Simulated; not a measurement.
# Hg4Pt: one candidate structure, part 3 of 3

Where does Hg4Pt go from the start given, structure reported for this formula (Im-3m, No. 229)?

DFT PBE, scalar-relativistic, plane waves, PAW.

## Step 4: The relaxation

Input file input.yaml:

```yaml
crystal:
  lattice:
    - [-3.1721381587, 3.1721381587, 3.1721381587]
    - [3.1721381587, -3.1721381587, 3.1721381587]
    - [3.1721381587, 3.1721381587, -3.1721381587]
  atoms:
    - { symbol: Hg, position: [0.5, 0.5, 0.5] }
    - { symbol: Hg, position: [0.5, 0.0, 0.0] }
    - { symbol: Hg, position: [0.0, 0.0, 0.5] }
    - { symbol: Hg, position: [0.0, 0.5, 0.0] }
    - { symbol: Pt, position: [0.0, 0.0, 0.0] }
basis:
  ecutwfc: 420
kpoints:
  mp_grid: { grid: [8, 8, 8] }
hamiltonian:
  xc: pbe
scf:
  occupations: { method: gaussian, width: 0.1 }
output:
  forces: true
  stress: true
  eigenvalues: true
  write_density: true
  write_potential: true
  elf: true
  volumetric_format: npy
relax:
  adjacent_minimum: "off"
  f_tol: 0.01
  max_steps: 80
  cell: { stress_tol: 0.05 }
```

On the command line:

```
dft run input.yaml --threads 1 --pin off --max-ram 2560MiB --backend cpu --events-out ev --progress --plain --runs-dir out
```

The log of the run:

```text
Warning: RAYON_NUM_THREADS=1 ignored (pool sized by the plan → 1); use --threads N
Engine: dft, aarch64-unknown-linux-gnu
Pseudopotentials: kind: paw
Pseudopotential: Hg, paw, valence charge 20, recommended cutoff 420 eV (normal), Hg.paw
Pseudopotential: Pt, paw, valence charge 18, recommended cutoff 420 eV (normal), Pt.paw
Functional definition: PBE
  parameter kappa = 0.804
  parameter beta = 0.06672455060314922
  exchange = pbe_x(kappa = kappa, mu = beta*pi^2/3)
  correlation = pbe_c(beta = beta)
Crystal: 5 atoms, lattice volume = 127.678 Å³
Basis set: ecut = 420 eV, 2491 PW (Γ), exchange–correlation on 80×80×80 points (8 copies of the dense FFT grid, shifted against one another)
Bands: 59, of which v1, the nominal top of the filled ones, is band 49 counted from 1 (48 counted from 0)
Symmetry: 48 space group operations
Space group: Im-3m (ITA 229), of the structure as read, at distance tolerance 5.0e-5 Å
k-points: 29 of 512
Non-local potential: Hg, projectors of the file, l = 0: 3, l = 1: 2, l = 2: 2, l = 3: 1
Non-local potential: Pt, projectors of the file, l = 0: 3, l = 1: 2, l = 2: 2, l = 3: 1
PAW form: soft (Blöchl's): semilocal exchange-correlation on the pseudo side does not see the compensation charge
PAW one-centre angular grid: Hg, 590 points (default); XC on 64 Gauss nodes
PAW one-centre angular grid: Pt, 590 points (default); XC on 64 Gauss nodes
Initial density: superposition of atomic densities (neutral atoms: chi_scale 0, normalization atom), corrected by the library's trained network
Initial wavefunctions: pseudopotential atomic-orbital guess
Functional: x = pbe(κ = 0.804, μ = 0.2195149727645171), c = pbe(β = 0.06672455060314922)
SCF iter   1: F=—  HF=-67777.408281 eV  |F-HF|=—  |Δ(HF+E_count)|=         —  Δρ=4.21e-3  dr2=2.79e-2  ethr=1.77e-3  ⟨swp⟩=6.3  Hψ=5821  notcnv=0  defer=15
preconditioner: auto → Kerker (q_TF=auto, 2.611 Å⁻¹)  [metal: Δε(μ)=0.087 eV  Ē_g=10.626 eV  σ=0.100 eV  W_gap=0.44  n_scr=42 (ndim 8)  ℏωp=25.0 eV  f_vac=0.108  D(μ)=1.22/eV (n_scr^D=0)]
SCF iter   2: F=—  HF=-67777.406609 eV  |F-HF|=—  |Δ(HF+E_count)|=   1.67e-3  Δρ=1.41e-3  dr2=1.03e-3  ethr=2.84e-5  ⟨swp⟩=2.3  Hψ=2666  notcnv=0  defer=20
preconditioner: auto → Resta (q_TF=auto, 2.611 Å⁻¹)  ε∞=6.6  [insulator: Δε(μ)=0.103 eV  Ē_g=10.619 eV  σ=0.100 eV  W_gap=0.51  n_scr=42 (ndim 8)  ℏωp=25.0 eV  f_vac=0.109  D(μ)=1.19/eV (n_scr^D=0)  ε∞_Penn≈6.6]
SCF iter   3: F=—  HF=-67777.407273 eV  |F-HF|=—  |Δ(HF+E_count)|=   6.64e-4  Δρ=7.93e-4  dr2=4.31e-4  ethr=1.05e-6  ⟨swp⟩=1.9  Hψ=1958  notcnv=0  defer=20
SCF iter   4: F=—  HF=-67777.407607 eV  |F-HF|=—  |Δ(HF+E_count)|=   3.33e-4  Δρ=1.11e-4  dr2=2.81e-5  ethr=4.40e-7  ⟨swp⟩=2.0  Hψ=2341  notcnv=0  defer=20
SCF iter   5: F=—  HF=-67777.407587 eV  |F-HF|=—  |Δ(HF+E_count)|=   1.98e-5  Δρ=5.77e-5  dr2=5.76e-6  ethr=2.87e-8  ⟨swp⟩=2.0  Hψ=2299  notcnv=0  defer=20
SCF iter   6: F=—  HF=-67777.407589 eV  |F-HF|=—  |Δ(HF+E_count)|=   2.38e-6  Δρ=1.29e-5  dr2=2.79e-7  ethr=5.88e-9  ⟨swp⟩=2.0  Hψ=2410  notcnv=0  defer=20
SCF iter   7: F=-67777.407589 eV  HF=-67777.407589 eV  |F-HF|=3.11e-8  |Δ(HF+E_count)|=   2.14e-7  Δρ=3.29e-6  dr2=1.46e-8  ethr=1.02e-10  ⟨swp⟩=12.9  Hψ=10761  notcnv=0
SCF 1 converged in 7 iterations: F = -67777.407589 eV  dr2 = 1.46e-8
relax step   1: F+E_penalty+E_count = -67777.40758935 eV  Δ(F+E_penalty+E_count) = +0.000e0 eV  max|allowed force component| = 4.544e-29 eV/Å  Δτ_max = 0.0000 Å  P = +0.667 GPa  Ω = 127.678 Å³  (7 SCF iters, dr2 threshold 1.00e-7 eV, accepted)
Crystal: 5 atoms, lattice volume = 129.948 Å³
Initial density: handed on by an earlier stage of this run
Initial wavefunctions: those handed on with the density
iter 1 solved again at ethr=1.40e-6 eV; its pass at ethr=3.10e-3 eV (dr2=1.37e-3 eV) is discarded
SCF iter   1: F=—  HF=-67777.408625 eV  |F-HF|=—  |Δ(HF+E_count)|=         —  Δρ=1.02e-3  dr2=1.69e-3  ethr=1.40e-6  ⟨swp⟩=2.0  Hψ=8096  notcnv=0
preconditioner: auto → Kerker (q_TF=auto, 2.603 Å⁻¹)  [metal: Δε(μ)=0.099 eV  Ē_g=10.518 eV  σ=0.100 eV  W_gap=0.50  n_scr=42 (ndim 8)  ℏωp=24.8 eV  f_vac=0.116  D(μ)=1.20/eV (n_scr^D=0)]
SCF iter   2: F=—  HF=-67777.408318 eV  |F-HF|=—  |Δ(HF+E_count)|=   3.06e-4  Δρ=4.12e-4  dr2=1.69e-4  ethr=1.40e-6  ⟨swp⟩=2.0  Hψ=1872  notcnv=0
SCF iter   3: F=—  HF=-67777.408306 eV  |F-HF|=—  |Δ(HF+E_count)|=   1.18e-5  Δρ=1.94e-4  dr2=3.87e-5  ethr=1.72e-7  ⟨swp⟩=2.2  Hψ=2524  notcnv=0
SCF iter   4: F=—  HF=-67777.408307 eV  |F-HF|=—  |Δ(HF+E_count)|=   1.73e-7  Δρ=4.61e-5  dr2=3.47e-6  ethr=3.95e-8  ⟨swp⟩=2.5  Hψ=2673  notcnv=0
SCF iter   5: F=-67777.408307 eV  HF=-67777.408307 eV  |F-HF|=1.71e-7  |Δ(HF+E_count)|=   5.30e-7  Δρ=1.48e-5  dr2=3.61e-7  ethr=5.10e-10  ⟨swp⟩=9.3  Hψ=11007  notcnv=0
SCF 2 converged in 5 iterations: F = -67777.408307 eV  dr2 = 3.61e-7
relax step   2: F+E_penalty+E_count = -67777.40830727 eV  Δ(F+E_penalty+E_count) = -7.179e-4 eV  max|allowed force component| = 2.924e-29 eV/Å  Δτ_max = 0.0000 Å  P = -0.445 GPa  Ω = 129.948 Å³  energy of the carried Pulay correction = -6.948e-4 eV  (5 SCF iters, dr2 threshold 5.00e-7 eV, accepted)
Crystal: 5 atoms, lattice volume = 129.031 Å³
iter 1 solved again at ethr=1.81e-7 eV; its pass at ethr=3.10e-3 eV (dr2=1.77e-4 eV) is discarded
SCF iter   1: F=—  HF=-67777.409956 eV  |F-HF|=—  |Δ(HF+E_count)|=         —  Δρ=4.14e-4  dr2=2.74e-4  ethr=1.81e-7  ⟨swp⟩=2.2  Hψ=7006  notcnv=0
preconditioner: auto → Resta (q_TF=auto, 2.606 Å⁻¹)  ε∞=6.6  [insulator: Δε(μ)=0.100 eV  Ē_g=10.550 eV  σ=0.100 eV  W_gap=0.50  n_scr=42 (ndim 8)  ℏωp=24.9 eV  f_vac=0.114  D(μ)=1.20/eV (n_scr^D=0)  ε∞_Penn≈6.6]
SCF iter   2: F=—  HF=-67777.409907 eV  |F-HF|=—  |Δ(HF+E_count)|=   4.93e-5  Δρ=1.68e-4  dr2=3.06e-5  ethr=1.81e-7  ⟨swp⟩=2.0  Hψ=2641  notcnv=0
SCF iter   3: F=—  HF=-67777.409904 eV  |F-HF|=—  |Δ(HF+E_count)|=   2.91e-6  Δρ=8.79e-5  dr2=6.65e-6  ethr=3.13e-8  ⟨swp⟩=2.0  Hψ=1847  notcnv=0
SCF iter   4: F=—  HF=-67777.409904 eV  |F-HF|=—  |Δ(HF+E_count)|=   1.01e-7  Δρ=4.06e-5  dr2=1.73e-6  ethr=6.79e-9  ⟨swp⟩=1.0  Hψ=1711  notcnv=0
SCF iter   5: F=-67777.409904 eV  HF=-67777.409904 eV  |F-HF|=2.20e-9  |Δ(HF+E_count)|=   7.82e-8  Δρ=8.80e-6  dr2=9.33e-8  ethr=5.04e-10  ⟨swp⟩=8.1  Hψ=9788  notcnv=0
SCF 3 converged in 5 iterations: F = -67777.409904 eV  dr2 = 9.33e-8
relax step   3: F+E_penalty+E_count = -67777.40990373 eV  Δ(F+E_penalty+E_count) = -1.596e-3 eV  max|allowed force component| = 3.860e-29 eV/Å  Δτ_max = 0.0000 Å  P = -0.012 GPa  Ω = 129.031 Å³  energy of the carried Pulay correction = -4.155e-4 eV  (5 SCF iters, dr2 threshold 4.94e-7 eV, accepted)
Initial wavefunctions: pseudopotential atomic-orbital guess (no wavefunctions were taken with the density)
iter 1 solved again at ethr=7.08e-8 eV; its pass at ethr=3.10e-3 eV (dr2=6.94e-5 eV) is discarded
SCF iter   1: F=—  HF=-67777.407963 eV  |F-HF|=—  |Δ(HF+E_count)|=         —  Δρ=2.74e-4  dr2=2.66e-6  ethr=7.08e-8  ⟨swp⟩=3.0  Hψ=10148  notcnv=0
preconditioner: auto → Resta (q_TF=auto, 2.606 Å⁻¹)  ε∞=6.6  [insulator: Δε(μ)=0.100 eV  Ē_g=10.553 eV  σ=0.100 eV  W_gap=0.50  n_scr=42 (ndim 8)  ℏωp=24.9 eV  f_vac=0.114  D(μ)=1.20/eV (n_scr^D=0)  ε∞_Penn≈6.6]
SCF iter   2: F=—  HF=-67777.409705 eV  |F-HF|=—  |Δ(HF+E_count)|=   1.74e-3  Δρ=1.39e-4  dr2=6.12e-7  ethr=2.72e-9  ⟨swp⟩=2.7  Hψ=2609  notcnv=0
SCF iter   3: F=—  HF=-67777.410293 eV  |F-HF|=—  |Δ(HF+E_count)|=   5.89e-4  Δρ=1.61e-5  dr2=1.24e-7  ethr=6.25e-10  ⟨swp⟩=2.2  Hψ=2553  notcnv=0
SCF iter   4: F=—  HF=-67777.410299 eV  |F-HF|=—  |Δ(HF+E_count)|=   5.30e-6  Δρ=4.59e-6  dr2=1.41e-8  ethr=1.27e-10  ⟨swp⟩=2.0  Hψ=2363  notcnv=0
SCF iter   5: F=—  HF=-67777.410299 eV  |F-HF|=—  |Δ(HF+E_count)|=   4.21e-7  Δρ=1.34e-6  dr2=3.39e-9  ethr=1.43e-11  ⟨swp⟩=2.0  Hψ=2043  notcnv=0
SCF iter   6: F=—  HF=-67777.410299 eV  |F-HF|=—  |Δ(HF+E_count)|=   1.95e-8  Δρ=5.09e-7  dr2=8.22e-10  ethr=3.46e-12  ⟨swp⟩=2.0  Hψ=2304  notcnv=0
SCF iter   7: F=—  HF=-67777.410299 eV  |F-HF|=—  |Δ(HF+E_count)|=  9.60e-10  Δρ=1.83e-7  dr2=1.17e-10  ethr=1.00e-12  ⟨swp⟩=2.0  Hψ=2403  notcnv=0
SCF iter   8: F=-67777.410299 eV  HF=-67777.410299 eV  |F-HF|=1.46e-11  |Δ(HF+E_count)|=  1.46e-10  Δρ=4.35e-8  dr2=7.00e-12  ethr=1.00e-12  ⟨swp⟩=5.9  Hψ=6542  notcnv=0
SCF 4 converged in 8 iterations: F = -67777.410299 eV  dr2 = 7.00e-12
relax step   4: F+E_penalty+E_count = -67777.41029922 eV  Δ(F+E_penalty+E_count) = -3.955e-4 eV  max|allowed force component| = 3.681e-29 eV/Å  Δτ_max = 0.0000 Å  P = -0.014 GPa  Ω = 129.031 Å³  stress off target by 1.42e-2 GPa  SCF on the basis re-selected at this cell (its energy is not comparable with the rows above)  (8 SCF iters)
basis re-selected at this cell: Δ(F+E_penalty+E_count) = -3.955e-4 eV, ΔP = -0.002 GPa vs the last step (what re-selecting the basis moved, of the pressure what is left beyond the Pulay correction that the steps carried, after the strain that the cell walked since its last selection, with what the two solves' SCF thresholds leave and, on support functions, any second-order correction that the steps lacked; it is no measure of the basis error at this ecutwfc). This SCF's stress stands 1.42e-2 GPa from its target on what of the cell is left free (relax.cell.stress_tol is 5.00e-2 GPa) and its largest allowed force component is 3.68e-29 eV/Å (relax.f_tol is 1.00e-2 eV/Å): within both
SCF converged after 8 iterations
Free energy (F): -67777.410299 eV
Harris-Foulkes:  -67777.410299 eV  (|F-HF|=1.46e-11)
Internal energy: -67777.404293 eV  (E = F + TS)
E sigma→0 (E₀):  -67777.407296 eV
Entropy (-TS):   -0.006006 eV (-1.201 meV/atom)
Fermi energy:    13.255478 eV
--- Per-component energies (eV) ---
  E_band       = -2009.661214
  E_kinetic    = 3052.081650
  E_local      = -13927.658181  (includes V_loc(G=0)·N_el)
  E_nonlocal   = 487.778013
  E_hartree    = 5892.350608
  E_xc         = -1143.678515
  E_vxc        = -1352.133995  (∫ρ·V_xc dr)
  E_paw        = -49231.329432  (= ΣΔE_a)
  E_vpaw       = -2054.434038  (= ΣTr[D̂ρ^β])
  E_aug_tail   = 0.003890  (compensation charges beyond the density's cutoff)
  E_ewald      = -12906.952325
  E_smearing   = -0.006006  (= −TS)
  E_closure    = 0.000000  (closes the sum)
  Σ components = -67777.410299   (vs F -67777.410299, Δ=0.00e0)
--- Forces (eV/Å), atoms counted from 1 ---
  atom   1  Hg     0.00000000     0.00000000    -0.00000000
  atom   2  Hg     0.00000000    -0.00000000    -0.00000000
  atom   3  Hg     0.00000000     0.00000000     0.00000000
  atom   4  Hg     0.00000000    -0.00000000     0.00000000
  atom   5  Pt    -0.00000000     0.00000000     0.00000000
  max |Σ_I F_I| component: 1.10e-28 eV/Å
--- Stress (GPa, compression-positive) ---
       -0.014221       0.000000       0.000000
       -0.000000      -0.014221       0.000000
        0.000000       0.000000      -0.014221
  P = ⅓ Tr σ = -0.0142 GPa (-0.142 kbar)
--- Band table (eV; the first three rows and the last of 29) ---
  k-point 0: bands = ["-101.8489", "-101.8480", "-101.8480", "-101.8480", "-85.2548", "-50.3069", "-50.3069", "-50.3069", "-50.3035", "-50.3035", "-50.3035", "-50.2842", "-50.2842", "-50.2842", "-50.2839", "-50.2839", "-50.2765", "-39.4827", "-39.4827", "-39.4827", "4.0465", "5.1090", "5.1090", "5.2340", "5.2340", "5.2340", "5.5177", "5.5177", "5.5509", "6.0288", "6.0288", "6.0288", "6.4446", "6.4446", "6.4446", "6.7696", "6.7696", "6.7696", "7.2647", "7.2647", "7.2647", "10.1654", "10.1654", "10.1654", "10.9075", "10.9075", "13.1842", "13.1842", "13.1842", "14.2897", "14.2897", "14.2897", "14.4234", "14.4234", "14.4234", "17.0480", "19.7872", "19.7872", "21.1091"]
  k-point 1: bands = ["-101.8489", "-101.8481", "-101.8480", "-101.8480", "-85.2548", "-50.3066", "-50.3066", "-50.3060", "-50.3031", "-50.3030", "-50.3026", "-50.2849", "-50.2849", "-50.2847", "-50.2843", "-50.2840", "-50.2772", "-39.4830", "-39.4828", "-39.4827", "4.1567", "5.1473", "5.1671", "5.2536", "5.2870", "5.3094", "5.5548", "5.5549", "5.6265", "6.0116", "6.0335", "6.0676", "6.4092", "6.4409", "6.4448", "6.7326", "6.7538", "6.7552", "7.1482", "7.2040", "7.2076", "9.9602", "10.0081", "10.1271", "10.8375", "10.8403", "12.0933", "12.4733", "13.2846", "13.8609", "14.1364", "14.4184", "15.2923", "15.3110", "15.4048", "17.5825", "19.9660", "20.1213", "20.4741"]
  k-point 2: bands = ["-101.8488", "-101.8482", "-101.8480", "-101.8480", "-85.2548", "-50.3060", "-50.3060", "-50.3035", "-50.3016", "-50.3015", "-50.3000", "-50.2872", "-50.2870", "-50.2869", "-50.2856", "-50.2836", "-50.2787", "-39.4838", "-39.4832", "-39.4827", "4.4362", "5.2463", "5.3200", "5.3368", "5.4304", "5.5207", "5.6601", "5.6624", "5.8617", "5.9655", "6.0527", "6.1647", "6.3060", "6.4362", "6.4507", "6.6311", "6.7096", "6.7150", "6.8443", "7.0335", "7.0397", "9.3391", "9.6916", "10.0497", "10.5599", "10.7109", "10.8555", "11.5555", "13.3709", "13.6464", "14.1860", "14.9397", "16.1309", "16.6730", "16.7768", "18.6449", "19.6242", "19.6343", "20.7752"]
  k-point 28: bands = ["-101.8485", "-101.8485", "-101.8485", "-101.8476", "-85.2548", "-50.3086", "-50.3086", "-50.3035", "-50.3035", "-50.3035", "-50.3019", "-50.2854", "-50.2854", "-50.2854", "-50.2801", "-50.2801", "-50.2801", "-39.4849", "-39.4849", "-39.4849", "5.4434", "5.4434", "5.4434", "5.4454", "5.4454", "5.4454", "5.7456", "5.7456", "5.7456", "6.2651", "6.2651", "6.2651", "6.3686", "6.3686", "6.3686", "6.6993", "6.8695", "6.8695", "7.2948", "7.2948", "8.5573", "9.4446", "9.4446", "9.4446", "9.5250", "9.5250", "9.6254", "9.6254", "9.6254", "12.7720", "12.7720", "15.3960", "17.9904", "17.9904", "17.9904", "20.5238", "22.0023", "22.0023", "22.0023"]
--- Relaxed structure (3 steps of the walk, 3 accepted, 1 SCFs on fresh bases) ---
  F+E_penalty+E_count = -67777.41029922 eV   max|allowed force component| = 3.681e-29 eV/Å   (the final SCF, on the basis selected at the relaxed cell)
  cell:  # Å, volume = 129.0305 Å³
    - [-3.1832993824501994, 3.1832993824501994, 3.1832993824501994]
    - [3.1832993824501994, -3.1832993824501994, 3.1832993824501994]
    - [3.1832993824501994, 3.1832993824501994, -3.1832993824501994]
  atoms:
    - { symbol: Hg, position: [0.5, 0.5, 0.5] }
    - { symbol: Hg, position: [0.5, 0.0, 0.0] }
    - { symbol: Hg, position: [0.0, 0.0, 0.5] }
    - { symbol: Hg, position: [0.0, 0.5, 0.0] }
    - { symbol: Pt, position: [2.5376528107227553e-36, 7.976609613712357e-36, 1.1178321103874612e-35] }
```

Run time: 47 s. Hardware: 1 thread of Arm Neoverse V2, shared host; peak memory 0.48 GiB.

Relaxation path:

```
step  E - E(step 1) (eV/cell)  largest force component (eV/Å)  pressure (GPa)  volume (Å³)
   1                   0.0000                          0.0000            0.67       127.68
   2                  -0.0007                          0.0000           -0.44       129.95
   3                  -0.0023                          0.0000           -0.01       129.03
   4                  -0.0027                          0.0000           -0.01       129.03
```

Step 1 is the start. Step 4 repeats the geometry before it on a plane-wave basis chosen anew for that cell, so its energy need not be comparable with the rows above.

Lengths and angles in the start's conventional setting:

|  | before | after | change |
| --- | --- | --- | --- |
| a (Å) | 6.344 | 6.367 | +0.4 % |
| b (Å) | 6.344 | 6.367 | +0.4 % |
| c (Å) | 6.344 | 6.367 | +0.4 % |
| volume (Å³/atom) | 25.54 | 25.81 | +1.1 % |
| shortest distance (Å) | 2.747 | 2.757 | +0.4 % |
| space group (0.01 Å) | Im-3m | Im-3m | same |

Forces and stress were held to the start's 48 operations: a distortion of lower symmetry was not tested.

The maps below are laid out on this run's own conventional cell (a, b, c = 6.367, 6.367, 6.367 Å).

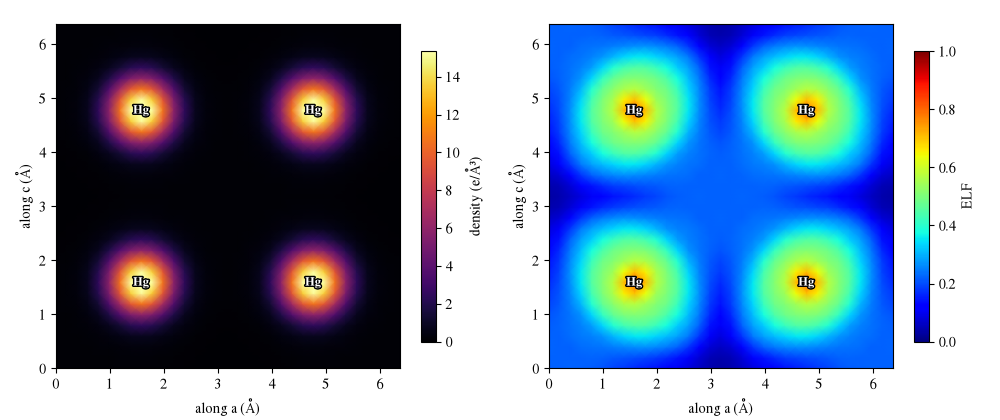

Density (left) and ELF (right) in a lattice plane of the grid's cell (edges 6.37 and 6.37 Å, at 0.250 of the third edge), which holds Hg. Only atoms in the plane are labelled; the density scale stops at 15.34 e/Å³. Both are smooth fields of the valence electrons: close to the nuclei they are not physical.

## Step 5: Results

The summary covers parts 1 to 3. Changes of volume or cell count from the first structure of part 1.

Formation energies count from the elements, computed with the same settings in runs not shown here.

| quantity | value |
| --- | --- |
| cell (conventional) | a = 6.367 Å, b = 6.367 Å, c = 6.367 Å, α = 90.00°, β = 90.00°, γ = 90.00° |
| space group | Im-3m (No. 229) |
| volume | 25.81 Å³/atom |
| gap on the mesh | none (metal) |
| formation energy from the elements | -0.124 eV/atom |

The space group stayed Im-3m, and from the first guess the volume went from 23.67 to 25.81 Å³/atom. With -0.12 eV/atom it lies under the elements, which doesn't yet make it stable against other compounds of them. The runs treat Hg, Pt without spin-orbit coupling.
